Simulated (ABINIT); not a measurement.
# Quasiparticle gap of Ba2SrWO6 (R-3) in ABINIT, part 2 of 2

Wanted: ground state, empty states, screening and self-energy for Ba2SrWO6 (R-3).

ABINIT 10.8.3; PBEsol and many-body steps on it, plane waves. Known limits of the many-body steps: not at the basis limit; no spin-orbit coupling; coarse k mesh.

So far. Step 2 (Ground state): The gap is direct, at (0.500, 0.500, 0.000). Step 3 (Empty states on the mesh, 2×2×2 mesh, 212 bands): On this mesh the gap is 2.840 eV.

## Step 4: Screening, 2×2×2 mesh, 194 bands, screening to 130.6 eV

The RPA dielectric matrix is built and inverted for each q.

This step: RPA screening on PBEsol, plane waves, norm-conserving pseudopotentials.

run.abi reads:

```
acell 3*1.0 Angstrom
rprim 
  3.108866162398 1.794904715713 4.968253647208
  -3.108866162398 1.794904715713 4.968253647208
  0.000000000000 -3.589809431492 4.968253647184
ntypat 4
znucl 56 38 74 8
natom 10
typat 1 1 2 3 4 4 4 4 4 4
xred 
  0.746828000000 0.746828000000 0.746828000000
  0.253172000000 0.253172000000 0.253172000000
  0.000000000000 0.000000000000 0.000000000000
  0.500000000000 0.500000000000 0.500000000000
  0.782256000000 0.285898000000 0.660721000000
  0.714102000000 0.339279000000 0.217744000000
  0.285898000000 0.660721000000 0.782256000000
  0.660721000000 0.782256000000 0.285898000000
  0.339279000000 0.217744000000 0.714102000000
  0.217744000000 0.714102000000 0.339279000000
pp_dirpath "pseudos"
pseudos "Ba.upf, Sr.upf, W.upf, O.upf"
ecut 36
ngkpt 2 2 2
nshiftk 1
shiftk 0 0 0
kptopt 1
chksymbreak 0
istwfk *1
occopt 1
irdwfk 1
optdriver 3
nband 194
ecuteps 4.8
inclvkb 2
awtr 1
symchi 1
indata_prefix "in"
outdata_prefix "out"
tmpdata_prefix "tmp"
```

Run with:

```sh
$ OMP_NUM_THREADS=1 mpirun -n 8 abinit run.abi > log
```

Numbers of over 12 decimals in the logs are rounded to 6 here.

The program printed:

```text
.Version 10.8.3 of ABINIT. v10.8.2 released Aug 2026.

 Symmetries : space group R-3 (#148); Bravais hR (rhombohedral)
[... echo of the input left out ...]
== DATASET  1 ==================================================================
-   mpi_nproc: 8, omp_nthreads: 1 (-1 if OMP is not activated)

--- !DatasetInfo
iteration_state: {dtset: 1, }
dimensions: {natom: 10, nkpt: 4, mband: 194, nsppol: 1, nspinor: 1, nspden: 1, mpw: 11612, }
cutoff_energies: {ecut:  36.0, pawecutdg:  -1.0, }
electrons: {nelect:   8.00000000E+01, charge:   0.00000000E+00, occopt:   1.00000000E+00, tsmear:   1.00000000E-02, }

 SCREENING: Calculation of the susceptibility and dielectric matrices

 Based on a program developped by R.W. Godby, V. Olevano, G. Onida, and L. Reining.
 Incorporated in ABINIT by V. Olevano, G.-M. Rignanese, and M. Torrent.
.Using double precision arithmetic ; gwpc =  8

[... cell and pseudopotentials left out ...]
--------------------------------------------------------------------------------

 ==== K-mesh for the wavefunctions ====
 Number of points in the irreducible wedge :     4
[... list of points left out ...]
 Together with  6 symmetry operations and time-reversal symmetry
 yields     8 points in the full Brillouin Zone.

 ==== Q-mesh for the screening function ====
 Number of points in the irreducible wedge :     4
[... list of points left out ...]
 Together with  6 symmetry operations and time-reversal symmetry
 yields     8 points in the full Brillouin Zone.

 setmesh: FFT mesh size selected  =    45x   45x   45
          total number of points  =        91125

 vcoul_init : cutoff-mode = AUXILIARY_FUNCTION
 q-points for optical limit:   1
     1)      0.000010    0.000020    0.000030

- screening: taking advantage of time-reversal symmetry
- Maximum band index for partially occupied states nbvw = 40
- Remaining bands to be divided among processors   nbcw = 154
- Number of bands treated by each node ~19

 Number of electrons calculated from density =   80.0000; Expected =   80.0000
 average of density, n =  0.071268
 r_s =    1.4963
 omega_plasma =   25.7515 [eV]

 calculating chi0 at frequencies [eV] :
  1    0.000000E+00    0.000000E+00
  2    0.000000E+00    2.575153E+01

--------------------------------------------------------------------------------
  q-point number  1        q = ( 0.000000, 0.000000, 0.000000) [r.l.u.]
--------------------------------------------------------------------------------
[... chi0 elements left out ...]
 For q-point:  0.000010 0.000020 0.000030
  dielectric constant =   4.5335
  dielectric constant without local fields =   5.4024

  Average fulfillment of the sum rule on Im[epsilon] for q-point    1 :     62.76  [%]
[... wings left out ...]
  q-point number  2        q = ( 0.500000, 0.000000, 0.000000) [r.l.u.]
--------------------------------------------------------------------------------
[... chi0 elements left out ...]
  Average fulfillment of the sum rule on Im[epsilon] for q-point    2 :     68.73  [%]

 [... 2 further q-points ...]
```

The job ended after 3.2 min (8 MPI ranks of Arm Neoverse V2, shared host; peak memory 5.4 GiB).

Numbers from this step:

```
ε∞ with local fields, on this mesh, along the program's q direction : 4.534
the same without local fields                                       : 5.402
plasma frequency                                                    : 25.75 eV
plane waves in the screening matrix                                 : 543
```

Local fields lower ε∞ by 16 %. On a Γ-centred mesh this coarse the value itself is usually too large, while a short band sum pulls it down.

## Step 5: Self-energy, 2×2×2 mesh, 194 bands, screening to 130.6 eV

The self-energy is evaluated for the states that the input lists, and the levels follow from it, in one-shot runs by the linearised quasiparticle equation.

This step: G0W0 on PBEsol, plane waves, norm-conserving pseudopotentials.

Changes to run.abi since step 4:

```diff
@@ -31,8 +31,17 @@
 irdwfk 1
-optdriver 3
+optdriver 4
 nband 194
+gwcalctyp 0
+ecutsigx 36
+symsigma 1
+nkptgw 2
+kptgw 
+  0.5000000000 0.5000000000 0.0000000000
+  0.0000000000 0.0000000000 0.0000000000
+bdgw 
+  39 42
+  38 43
 ecuteps 4.8
-inclvkb 2
-awtr 1
-symchi 1
+irdscr 1
+ppmodel 1
 indata_prefix "in"
```

The program printed:

```text
.Version 10.8.3 of ABINIT. v10.8.2 released Aug 2026.

 Symmetries : space group R-3 (#148); Bravais hR (rhombohedral)
[... echo of the input left out ...]
== DATASET  1 ==================================================================
-   mpi_nproc: 8, omp_nthreads: 1 (-1 if OMP is not activated)

--- !DatasetInfo
iteration_state: {dtset: 1, }
dimensions: {natom: 10, nkpt: 4, mband: 194, nsppol: 1, nspinor: 1, nspden: 1, mpw: 11612, }
cutoff_energies: {ecut:  36.0, pawecutdg:  -1.0, }
electrons: {nelect:   8.00000000E+01, charge:   0.00000000E+00, occopt:   1.00000000E+00, tsmear:   1.00000000E-02, }

 SIGMA: Calculation of the GW corrections

 Based on a program developped by R.W. Godby, V. Olevano, G. Onida, and L. Reining.
 Incorporated in ABINIT by V. Olevano, G.-M. Rignanese, and M. Torrent.
.Using double precision arithmetic ; gwpc =  8

[... cell and pseudopotentials left out ...]
--------------------------------------------------------------------------------

 ==== K-mesh for the wavefunctions ====
 Number of points in the irreducible wedge :     4
[... list of points left out ...]
 Together with  6 symmetry operations and time-reversal symmetry
 yields     8 points in the full Brillouin Zone.

 ==== Q-mesh for screening function ====
 Number of points in the irreducible wedge :     4
[... list of points left out ...]
 Together with  6 symmetry operations and time-reversal symmetry
 yields     8 points in the full Brillouin Zone.

 vcoul_init : cutoff-mode = AUXILIARY_FUNCTION
 q-points for optical limit:   1
     1)      0.000010    0.000020    0.000030
 setmesh: FFT mesh size selected  =    64x   64x   64
          total number of points  =       262144

 Number of electrons calculated from density =   80.0000; Expected =   80.0000
 average of density, n =  0.071268
 r_s =    1.4963
 omega_plasma =   25.7515 [eV]

 === KS Band Gaps ===
  >>>> For spin  1
   Minimum direct gap =   2.8401 [eV], located at k-point      :   0.5000  0.5000  0.0000
   Fundamental gap    =   2.8401 [eV], Top of valence bands at :   0.5000  0.5000  0.0000
                                       Bottom of conduction at :   0.5000  0.5000  0.0000
 SIGMA fundamental parameters:
 PLASMON POLE MODEL  1
 number of plane-waves for SigmaX                11581
 number of plane-waves for SigmaC and W            543
 number of plane-waves for wavefunctions         11581
 number of bands                                   194
 number of independent spin polarizations            1
 number of spinorial components                      1
 number of k-points in IBZ                           4
 number of q-points in IBZ                           4
 number of symmetry operations                       6
 number of k-points in BZ                            8
 number of q-points in BZ                            8
 number of frequencies for dSigma/dE                 9
 frequency step for dSigma/dE [eV]                0.25
 number of omega for Sigma on real axis              0
 max omega for Sigma on real axis  [eV]           0.00
 zcut for avoiding poles [eV]                     0.10

 EPSILON^-1 parameters (SCR file):
 dimension of the eps^-1 matrix on file            543
 dimension of the eps^-1 matrix used               543
 number of plane-waves for wavefunctions         11581
 number of bands                                   194
 number of q-points in IBZ                           4
 number of frequencies                               2
 number of real frequencies                          1
 number of imag frequencies                          1

 matrix elements of self-energy operator (all in [eV])

 Perturbative Calculation

--- !SelfEnergy_ee
iteration_state: {dtset: 1, }
kpoint     : [   0.500,    0.500,    0.000, ]
spin       : 1
KS_gap     :    2.840
QP_gap     :    4.512
Delta_QP_KS:    1.672
data: !SigmaeeData |
     Band     E0 <VxcDFT>   SigX SigC(E0)      Z dSigC/dE  Sig(E)    E-E0       E
       39   4.911 -19.480 -24.188   4.663   0.779  -0.284 -19.515  -0.034   4.877
       40   5.291 -19.062 -23.685   4.665   0.771  -0.298 -19.030   0.032   5.323
       41   8.131 -15.245  -9.765  -3.407   0.822  -0.217 -13.542   1.704   9.835
       42   9.023 -17.856 -12.278  -3.152   0.802  -0.247 -15.911   1.945  10.969

--- !SelfEnergy_ee
iteration_state: {dtset: 1, }
kpoint     : [   0.000,    0.000,    0.000, ]
spin       : 1
KS_gap     :    3.329
QP_gap     :    5.050
Delta_QP_KS:    1.721
data: !SigmaeeData |
     Band     E0 <VxcDFT>   SigX SigC(E0)      Z dSigC/dE  Sig(E)    E-E0       E
       38   5.089 -18.559 -23.170   4.601   0.772  -0.296 -18.566  -0.008   5.081
       39   5.089 -18.559 -23.170   4.601   0.772  -0.296 -18.566  -0.008   5.081
       40   5.121 -18.869 -23.578   4.726   0.770  -0.299 -18.856   0.013   5.134
       41   8.449 -16.074 -10.878  -3.067   0.814  -0.228 -14.340   1.734  10.184
       42   8.495 -16.216 -10.905  -3.135   0.815  -0.228 -14.444   1.772  10.267
       43   8.495 -16.216 -10.905  -3.135   0.815  -0.228 -14.444   1.772  10.267

== END DATASET(S) ==============================================================
================================================================================

 -outvars: echo values of variables after computation  --------
           etotal      0.0000000000E+00
            nband         194
             nkpt           4
          spgroup         148
 [... the other variables as echoed above ...]

 Calculation completed.
```

It took 32 s on 8 MPI ranks; peak memory 2.8 GiB; 3.7 min of CPU time.

This step gave:

```yaml
g0w0_gap_on_the_points_computed: 4.512 eV
starting_gap_on_the_mesh: 2.840 eV
k_of_the_valence_top: 0.5, 0.5, 0
k_of_the_conduction_bottom: 0.5, 0.5, 0
z_at_the_valence_top: 0.771
z_at_the_conduction_bottom: 0.822
least_direct_g0w0_gap_on_the_computed_points: 4.512 eV
```

The gap on the mesh goes from 2.84 eV to 4.51 eV, a correction of +1.67 eV.

Limits: finite bands, cutoff and mesh; no spin-orbit coupling; coarse k mesh. v1 is the top filled band, c1 the lowest empty one. Levels before and after the correction, in eV, zero at the valence-band top of each column:

```
           conduction bottom  valence top
Kohn-Sham               2.84         0.00
     G0W0               4.51         0.00
```

```
                    level  energy (eV)
Kohn-Sham  (0.5 0.5 0) v2       -0.380
Kohn-Sham  (0.5 0.5 0) v1        0.000
Kohn-Sham  (0.5 0.5 0) c1        2.840
Kohn-Sham  (0.5 0.5 0) c2        3.732
     G0W0  (0.5 0.5 0) v2       -0.446
     G0W0  (0.5 0.5 0) v1        0.000
     G0W0  (0.5 0.5 0) c1        4.512
     G0W0  (0.5 0.5 0) c2        5.646
```

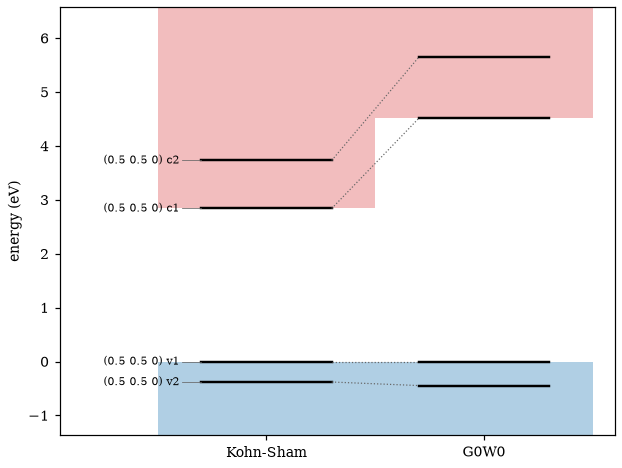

Levels before and after the correction. Shaded: valence and conduction bands.

## Step 6: Where the time went

Times are wall times on 8 MPI ranks of Arm Neoverse V2, shared host, good to a factor of about two.

```
                    step     time  share  memory (GiB)
            ground state  1.9 min   18 %           1.1
empty states on the mesh  4.7 min   46 %          0.82
               screening  3.2 min   31 %           5.4
             self-energy     32 s    5 %           2.8
```

## Step 7: What came out

```yaml
pbesol_gap: 2.84 eV, direct
g0w0_gap_on_the_mesh: 4.51 eV
gw_settings: 2×2×2 mesh, 194 bands, screening to 130.6 eV, Godby-Needs plasmon pole
known_limits: not at the basis limit; no spin-orbit coupling; coarse k mesh
```

In words: G0W0 moves the gap on the mesh from 2.84 eV to 4.51 eV (+1.67 eV), with Z of 0.77 and 0.82 at the edges. Local fields lower the RPA ε∞ on this mesh from 5.40 to 4.53; a Γ-centred mesh this coarse tends to raise both, most where the direct gap is narrow, while a short band sum lowers them. Only 2 of the mesh's irreducible points were corrected, so a valley elsewhere could overtake. Bands and cutoff are finite, so the gap is not at the basis limit. The miss can reach some tenths of an eV and take either sign; the mesh is an error of its own. In the G0W0 run levels were corrected at 2 k points alone, so a gap called «on the mesh» is the least over those, and an edge elsewhere would be missed. The 2×2×2 mesh is coarse for this cell, which bears on the long-range parts of exchange and screening. The many-body steps are scalar-relativistic: spin-orbit coupling is not in them.

[Paths, hosts, dates, memory and timing lines, banners, echoed tables and standing remarks are left out of the program output.]

[Logs are printed without paths, hosts, clocks, repeated set-up lines and the standing remarks that a program may print on its own settings, such as how far it seeks lower states.]

[Runs of the session that timed out or met a known fault of the program may be left out.]

[Hosts, paths, dates, database ids (printed as entryN), source tags and the programs' standing remarks are cut or masked in the printed files.]

[G0W0 gaps are taken among the corrected bands and points alone; a level outside them can change the order at an edge.]

[Where the unnamed code stands beside ABINIT at settings called matched, ABINIT's density can come from a denser mesh and the files from another edition; pairs whose starting gaps differed by over 0.03 eV were left out, so agreement reads better than it is.]
